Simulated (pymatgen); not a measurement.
# Reading strain from powder lines: SiO₂

SiO₂, orthorhombic, space group Pbcn (No. 60); a = 8.688 Å, b = 10.438 Å and c = 4.841 Å (computed by DFT). Kinematic patterns for X-rays of 0.2066 Å, computed for this cell and for copies with all axes scaled by −2.0 % and +2.0 %.

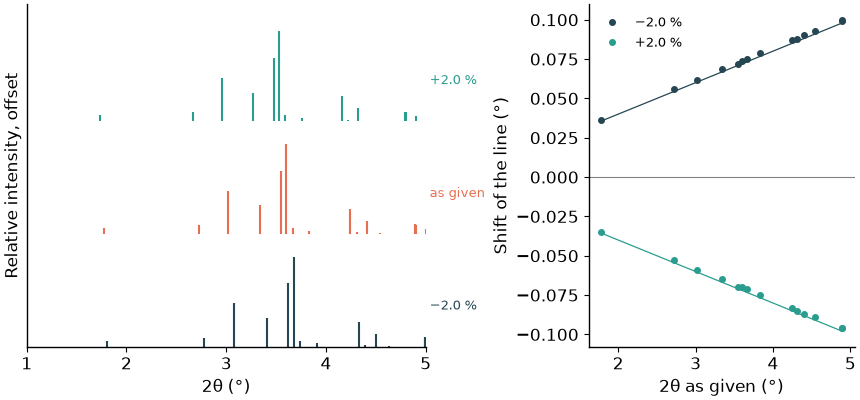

When every axis shrinks by 2.0 %, (110) at 1.77° moves by 0.04° and (311) at 4.90° by 0.10°. Differentiating Bragg's law gives Δ(2θ) = −2 tan θ · Δd/d (the curves on the right), so the same strain shifts lines at high angles most. That's why lattice constants are best taken from them. This is not the usual form of SiO₂, which has the space group P3₁21.

Run times and hardware (pymatgen, X-ray powder pattern, SiO2): 3 runs, 2.6 to 2.8 s each, on 1 thread of Arm Neoverse N1, shared host.
